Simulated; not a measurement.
Single-point calculation, with input and output: Ca$_{15}$YC$_{32}$ (part 1 of 2)

- system: Ca$_{15}$YC$_{32}$ (defect cell, 48 atoms in the cell)
- method: DFT PBE, scalar-relativistic, plane waves, PAW, spin-polarised

The structure derives from a Materials Project entry. Figures and captions count atoms from 1; the log counts them from 0 in places.

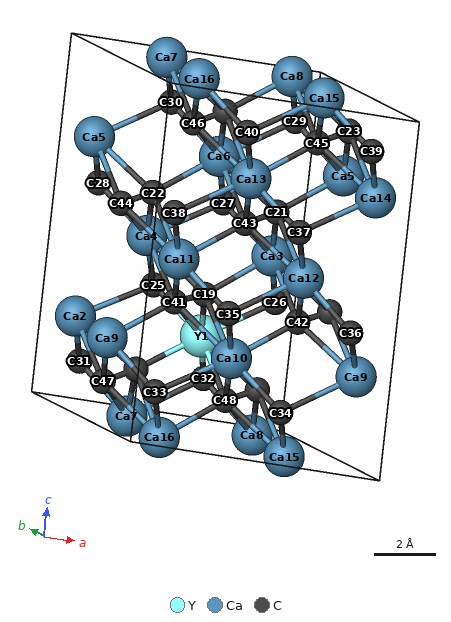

*The input geometry (ball-and-stick view of the cell of the calculation, seen slightly off an axis; atoms are numbered from 1 in the order of the input).*

Input:
```yaml
crystal:
  lattice:
    - [0.0, 8.325144, 0.0]
    - [-2.197991, -4.162572, 7.04938]
    - [13.191312, 0.0, 0.0]
  atoms:
    - { symbol: "Y", position: [0.5430872008, 0.749952124, 0.2496741467] }
    - { symbol: Ca, position: [0.0368916235, 0.7498792366, 0.2496508218] }
    - { symbol: Ca, position: [0.7848946649, 0.7468913712, 0.4995806076] }
    - { symbol: Ca, position: [0.2829972509, 0.7487483138, 0.5012554782] }
    - { symbol: Ca, position: [0.0328576706, 0.7495268238, 0.7496610742] }
    - { symbol: Ca, position: [0.5344882669, 0.7495561924, 0.7495789887] }
    - { symbol: Ca, position: [0.2840982766, 0.7506953244, -0.0019622202] }
    - { symbol: Ca, position: [0.7876421869, 0.7522986252, -0.0003742667] }
    - { symbol: Ca, position: [0.966843642, 0.2538417913, 0.2510637643] }
    - { symbol: Ca, position: [0.4628291751, 0.2454056762, 0.2485171456] }
    - { symbol: Ca, position: [0.2094535836, 0.2398060966, 0.4988802187] }
    - { symbol: Ca, position: [0.7122042224, 0.2460727084, 0.4993019751] }
    - { symbol: Ca, position: [0.4622805832, 0.2489959726, 0.7494620721] }
    - { symbol: Ca, position: [0.9628542376, 0.2500134924, 0.7500167394] }
    - { symbol: Ca, position: [0.7197813729, 0.2597084703, 0.0008977978] }
    - { symbol: Ca, position: [0.2160265836, 0.2530388306, 0.000322494] }
    - { symbol: C, position: [0.2224950442, 0.5645454514, 0.1478600709] }
    - { symbol: C, position: [0.7111787324, 0.5655204255, 0.143333641] }
    - { symbol: C, position: [0.4608050977, 0.5657266098, 0.3821148449] }
    - { symbol: C, position: [0.9587472716, 0.5570859863, 0.389079631] }
    - { symbol: C, position: [0.7063791575, 0.5576757682, 0.6394472796] }
    - { symbol: C, position: [0.2087739245, 0.5577149639, 0.6397096228] }
    - { symbol: C, position: [0.9583358855, 0.5613242238, 0.8921637568] }
    - { symbol: C, position: [0.4602268859, 0.5621963361, 0.8930505994] }
    - { symbol: C, position: [0.4073469508, 0.9349989372, 0.3515431887] }
    - { symbol: C, position: [0.8951243628, 0.9338828894, 0.3559231908] }
    - { symbol: C, position: [0.6473632845, 0.9367281887, 0.6061679841] }
    - { symbol: C, position: [0.1464629093, 0.9375622796, 0.6073490735] }
    - { symbol: C, position: [0.8983379292, 0.9414598421, 0.8599173109] }
    - { symbol: C, position: [0.4003822216, 0.9411057746, 0.8594708672] }
    - { symbol: C, position: [0.1517531517, 0.9426607296, 0.1101252949] }
    - { symbol: C, position: [0.6448725969, 0.9332614722, 0.1166630019] }
    - { symbol: C, position: [0.0991474888, 0.0609827124, 0.1413434941] }
    - { symbol: C, position: [0.6054645683, 0.0626880311, 0.1384025172] }
    - { symbol: C, position: [0.3501154819, 0.0485158933, 0.3887315224] }
    - { symbol: C, position: [0.8430863884, 0.0534634421, 0.3873831798] }
    - { symbol: C, position: [0.5981267898, 0.057103702, 0.6405358813] }
    - { symbol: C, position: [0.096201712, 0.0571352535, 0.6413900464] }
    - { symbol: C, position: [0.8503916569, 0.0633033855, 0.893157073] }
    - { symbol: C, position: [0.351582229, 0.0624413107, 0.8918630545] }
    - { symbol: C, position: [0.2919997326, 0.4363162601, 0.3614633268] }
    - { symbol: C, position: [0.787862437, 0.4380756811, 0.3583247834] }
    - { symbol: C, position: [0.5364422272, 0.4360420692, 0.6065271695] }
    - { symbol: C, position: [0.0383671824, 0.43686942, 0.6078425759] }
    - { symbol: C, position: [0.7884557651, 0.4419540021, 0.8581005277] }
    - { symbol: C, position: [0.2904588051, 0.4420079715, 0.8590306123] }
    - { symbol: C, position: [0.0516132148, 0.4508732953, 0.1110434703] }
    - { symbol: C, position: [0.5394524926, 0.4458498627, 0.1123572537] }
magnetization:
  spin_polarized: true
basis:
  ecutwfc: 420
  fft_grid_basis: typed
kpoints:
  mp_grid: { grid: [2, 2, 1] }
hamiltonian:
  xc: pbe
scf:
  occupations: { method: gaussian, width: 0.05 }
  n_extra_bands: 18
output:
  forces: true
  stress: false
  eigenvalues: true
  bader: false
  write_density: false
  volumetric_format: npy
  populations: true
  band_densities:
    - { e_range: [-0.25, 0.25] }
    - { e_range: [-1.2, 0.0] }
    - { e_range: [0.0, 1.2] }
  dos:
    e_range: [-30, 8]
    de: 0.02
    method: { smearing: { sigma: 0.03, scheme: gaussian } }
    projected: { site_lists: { C: [C], Ca: [Ca], "Y": ["Y"] } }
checkpoint:
  read: start.run
  write: ck
  compress: false
  write_wavefunctions: false
  write_every: 100000
```

Hardware: 4 threads of Intel Xeon (Granite Rapids), 16 GiB of memory available, shared host.

Launch command:
```bash
dft run input.yaml --threads 4 --pin off --max-ram 10240MiB --backend cpu --events-out ev --progress --plain --runs-dir out
```

The program's output:
```
Warning: checkpoint.read: spin seed differs: saved a46ccc6b51b9…, current 083a080d8c0e…; the loaded state replaces the seed-built initial guess (but the starting_ns of a DFT+U solve that opens without the state's occupation matrices), so the run may converge into the producing seed's basin, or, where the symmetry group that follows from this deck's starting moments and starting_ns does not hold the saved magnetisation, lose that magnetisation at its first build. Where atoms have moved since the state was saved, this difference can also decide whether moments are moved with them. A self-consistent run of this deck without the state starts from its starting moments and, under a DFT+U term, its starting_ns
scf.n_extra_bands = 18 over 145 filled bands (N_el = 289.0): the run solves 163 bands
Engine: dft, x86_64-unknown-linux-gnu
Pseudopotentials: kind: paw
Pseudopotential: Y, paw, valence charge 11, recommended cutoff 420 eV (normal), Y.paw
Pseudopotential: Ca, paw, valence charge 10, recommended cutoff 420 eV (normal), Ca.paw
Pseudopotential: C, paw, valence charge 4, recommended cutoff 420 eV (normal), C.paw
Functional definition: PBE
  parameter kappa = 0.804
  parameter beta = 0.06672455060314922
  exchange = pbe_x(kappa = kappa, mu = beta*pi^2/3)
  correlation = pbe_c(beta = beta)
Crystal: 48 atoms, lattice volume = 774.160 Å³
Basis set: ecut = 420 eV, 15113 PW (Γ), exchange–correlation on 120×120×180 points (8 copies of the dense FFT grid, shifted against one another)
Bands: 163, of which v1, the nominal top of the filled ones, is band 145 counted from 1 (144 counted from 0)
Symmetry: 1 space group operations
Space group: P1 (ITA 1), of the structure as read, at distance tolerance 9.2e-5 Å
k-points: 4
Non-local potential: Y, projectors of the file, l = 0: 3, l = 1: 2, l = 2: 2, l = 3: 1
Non-local potential: Ca, projectors of the file, l = 0: 3, l = 1: 2, l = 2: 2
Non-local potential: C, projectors of the file, l = 0: 2, l = 1: 2, l = 2: 1
PAW form: soft (Blöchl's): semilocal exchange-correlation on the pseudo side does not see the compensation charge
PAW one-centre angular grid: Y, 590 points (default); XC on 64 Gauss nodes
PAW one-centre angular grid: Ca, 110 points (default); XC on 64 Gauss nodes
PAW one-centre angular grid: C, 110 points (default); XC on 64 Gauss nodes
Initial density: read from a saved state, or passed on in memory by an earlier SCF of this step, an earlier step, the calling program or the single point that the run made first
Stability of the state it starts from, as read at its close in the collinear treatment: not read negative (Ritz values of 1 − χ₀K, real part plus size of imaginary part, from 0.92 to 0.93, by its mixing steps under no symmetry); its run was given moments
Initial wavefunctions: pseudopotential atomic-orbital guess
Functional: x = pbe(κ = 0.804, μ = 0.2195149727645171), c = pbe(β = 0.06672455060314922)
iter 1 solved again at ethr=2.76e-7 eV; its pass at ethr=3.10e-3 eV (dr2=7.97e-4 eV) is discarded
SCF iter   1: F=—  HF=-39132.080543 eV  |F-HF|=—  |Δ(HF+E_count)|=         —  Δρ=8.62e-7 (↑8.54e-7 ↓8.62e-7)  dr2=2.12e-8  dr2_m=1.83e-11  M=0.000 μB ∫|m|=0.000 μB  β_m=0.30  ethr=2.76e-7  ⟨swp⟩=4.0  Hψ=9552  notcnv=0
eigensolver tolerance schedule: the retry pair's looser diagonalisation over-reported the residual by 37651.51 of it (diagonalisation noise at an unbounded share of the residual, at the tolerance the schedule requests for it); recorded, not acted on — ethr = c·dr2/N_el stays at c = 1.0e-1
preconditioner: auto → Resta (q_TF=auto, 2.315 Å⁻¹)  ε∞=5.8  [insulator: Δε(μ)=0.238 eV  Ē_g=7.712 eV  σ=0.050 eV  W_gap=1.00  n_scr=156 (ndim 8)  ℏωp=16.9 eV  f_vac=0.000  D(μ)=0.04/eV (n_scr^D=0)  ε∞_Penn≈5.8]
spin=Collinear: Resta preconditioning applied to the charge; magnetization (m = ρ↑ − ρ↓) channel mixes plain (no charge-response kernel on spin).
SCF iter   2: F=—  HF=-39132.081178 eV  |F-HF|=—  |Δ(HF+E_count)|=   6.34e-4  Δρ=4.94e-7 (↑4.89e-7 ↓4.94e-7)  dr2=8.14e-9  dr2_m=1.01e-11  M=0.000 μB ∫|m|=0.000 μB  β_m=0.34  ethr=7.32e-12  ⟨swp⟩=9.2  Hψ=6164  notcnv=0
SCF iter   3: F=-39132.081178 eV  HF=-39132.081178 eV  |F-HF|=4.37e-9  |Δ(HF+E_count)|=   2.99e-9  Δρ=3.50e-7 (↑3.47e-7 ↓3.50e-7)  dr2=4.07e-9  dr2_m=5.11e-12  M=0.000 μB ∫|m|=0.000 μB  ethr=2.82e-12  ⟨swp⟩=1.0  Hψ=2644  notcnv=0
SCF 1 converged in 3 iterations: F = -39132.081178 eV  dr2 = 4.07e-9
  greatest PAW one-centre occupation: 0.995 electrons in one spin orbital (limit 2), on the Ca atom at site 3 (counted from 0), in its partial waves of l = 0
NSCF: frozen V_eff on 4 k-points
SCF converged after 3 iterations
Magnetization: 0.0000 μB (144.5000 up, 144.5000 down)
Absolute magnetization: 0.0000 μB (∫|ρ↑−ρ↓|, with the PAW one-centre terms)
Spin contamination: 0.0000 ħ² per cell (⟨S²⟩ above its minimum at these occupations)
Per-site moments (μB) at R_I (Å): [(-2.202874349060681e-8, 1.0256979093147542), (-1.164903676818366e-8, 1.0487084609289918), (-6.286614449460504e-9, 1.0527594728117105), (-9.353281957189841e-9, 1.0465905903767223), (-4.391260704600661e-9, 1.0580046847503506), (-2.1868265638381e-9, 1.0552204080023346), (-8.706884530534214e-9, 1.047136119576097), (-6.485877314550489e-9, 1.052822576327016), (-1.0654610209175209e-9, 1.0534444072673326), (-5.661452032109392e-10, 1.0533213317316377), (-5.8723853281530086e-9, 1.0534186990725145), (-7.87919923299456e-9, 1.0536798867860115), (-8.23118468422193e-9, 1.0536900326672003), (-9.0408772782221e-9, 1.0538023103301528), (-6.21227398473115e-9, 1.053675252162361), (-7.592731131577942e-9, 1.0535036001103246), (-8.547322798311377e-8, 0.5216399565313099), (1.0492110585558063e-8, 0.5218685967353428), (-2.1479404141198228e-8, 0.5190699844297035), (-2.66898645653834e-8, 0.519225907569201), (2.3234499498138354e-8, 0.5198694538712145), (-4.723354733020779e-9, 0.5198220996382331), (1.1158939237208212e-8, 0.5192681154711429), (3.389382777696783e-8, 0.5194185802380066), (-8.041109584903003e-8, 0.5216182438263477), (8.775860496975822e-9, 0.5218548791527771), (3.03340768684617e-8, 0.5194196065463417), (8.697599511857501e-9, 0.519248903357063), (2.6979570050105952e-8, 0.5198692643464984), (-7.41985287377662e-9, 0.5198041737660825), (-3.065526425835842e-8, 0.5192460171831023), (-3.7111415207069576e-8, 0.5191312785291206), (1.5080799472292323e-8, 0.5192460171831023), (-3.877167683641535e-8, 0.5191312785291206), (2.3367235970612247e-8, 0.5216182438263477), (-6.431779473650042e-10, 0.5218548791527771), (-3.9164105036241313e-8, 0.5194196065463417), (-2.412058603737642e-8, 0.519248903357063), (-4.400857024721667e-8, 0.5198692643464984), (-8.750913689420973e-9, 0.5198041737660825), (-5.0392863587569576e-8, 0.5190699844297035), (1.2423245855998642e-8, 0.519225907569201), (-3.961186964411364e-8, 0.5198694538712145), (-1.385533463631873e-8, 0.5198220996382331), (-2.6598461025034514e-8, 0.5192681154711429), (-4.439299340810409e-8, 0.5194185802380066), (3.2262716468018835e-8, 0.5216399565313099), (-2.73538891023446e-9, 0.5218685967353428)]
Free energy (F): -39132.081178 eV
Harris-Foulkes:  -39132.081178 eV  (|F-HF|=4.37e-9)
Internal energy: -39132.081129 eV  (E = F + TS)
E sigma→0 (E₀):  -39132.081153 eV
Entropy (-TS):   -0.000049 eV (-0.001 meV/atom)
Fermi energy:    6.923598 eV
--- Per-component energies (eV) ---
  E_band       = -2420.135381
  E_kinetic    = 7241.467524
  E_local      = -15316.000118  (includes V_loc(G=0)·N_el)
  E_nonlocal   = 1899.584359
  E_hartree    = 4807.389154
  E_xc         = -3750.830446
  E_vxc        = -4642.688227  (∫ρ·V_xc dr)
  E_paw        = -18862.879139  (= ΣΔE_a)
  E_vpaw       = -1217.277664  (= ΣTr[D̂ρ^β])
  E_aug_tail   = 0.000120  (compensation charges beyond the density's cutoff)
  E_ewald      = -15150.812582
  E_smearing   = -0.000049  (= −TS)
  E_closure    = 0.000000  (closes the sum)
  Σ components = -39132.081178   (vs F -39132.081178, Δ=0.00e0)
--- Forces (eV/Å), atoms counted from 1 ---
  atom   1  Y     -0.00210335    -0.04330515    -0.00423295
  atom   2  Ca    -0.00027362    -0.01328644    -0.00124442
  atom   3  Ca     0.03050220     0.01840491    -0.00575412
  atom   4  Ca    -0.00247348     0.01858661    -0.01309728
  atom   5  Ca     0.00321451     0.00470596    -0.00389744
  atom   6  Ca     0.00525046    -0.00361362    -0.00269223
  atom   7  Ca     0.00452637     0.01659216     0.00179191
  atom   8  Ca    -0.02954323     0.02269004    -0.00062452
  atom   9  Ca    -0.01002402    -0.00600460    -0.01067007
  atom  10  Ca     0.01273223    -0.01349589     0.01167963
  atom  11  Ca     0.00939079     0.01545527    -0.02319306
  atom  12  Ca     0.00485209    -0.00566036     0.01448860
  atom  13  Ca     0.00400474     0.00086300     0.00444922
  atom  14  Ca     0.00323391    -0.00246624     0.00198480
  atom  15  Ca    -0.01766989     0.01365736     0.01836772
  atom  16  Ca    -0.00629371    -0.00941319    -0.00841650
  atom  17  C     -0.00895945     0.02013727    -0.00192172
  atom  18  C      0.00330149     0.00447824    -0.01034990
  atom  19  C     -0.03209167     0.01356204     0.03159990
  atom  20  C      0.01823379     0.02097139     0.00735525
  atom  21  C      0.00282794     0.01908191     0.00945580
  atom  22  C      0.00054715     0.01218052     0.01292043
  atom  23  C      0.00410289    -0.00179192    -0.01175219
  atom  24  C      0.00502904    -0.01273861     0.00369460
  atom  25  C      0.00650193     0.03743831    -0.00362706
  atom  26  C     -0.00007573     0.01382587     0.00772585
  atom  27  C     -0.00481725    -0.00875148     0.00085907
  atom  28  C     -0.00715703    -0.00293797     0.01670161
  atom  29  C     -0.00696877     0.02189246    -0.00524667
  atom  30  C     -0.00075496     0.02127488    -0.00666700
  atom  31  C     -0.01427052     0.02017296    -0.01197119
  atom  32  C      0.04267036     0.00719156    -0.02009447
  atom  33  C      0.00671033    -0.01110554     0.01024120
  atom  34  C      0.00592709     0.00823247    -0.01765546
  atom  35  C      0.02490317    -0.04301925     0.01705053
  atom  36  C     -0.00872965    -0.02606991     0.01815423
  atom  37  C      0.00383297    -0.00415251    -0.00246367
  atom  38  C     -0.00201656     0.00117379    -0.01389607
  atom  39  C      0.00190574    -0.01994028     0.00011935
  atom  40  C      0.00950184    -0.02435770     0.00540075
  atom  41  C     -0.01116103     0.00979509     0.01793921
  atom  42  C     -0.00639468    -0.01396935    -0.00457688
  atom  43  C     -0.00447680    -0.01168684    -0.00369257
  atom  44  C     -0.01200007    -0.01641465    -0.00706227
```

Run time: the run behind this (48 atoms in its input, 3 SCF iterations) needed 60 s of wall time on 4 threads of Intel Xeon 6975P-C (Granite Rapids). The machine was shared with other jobs. The program was a development build.
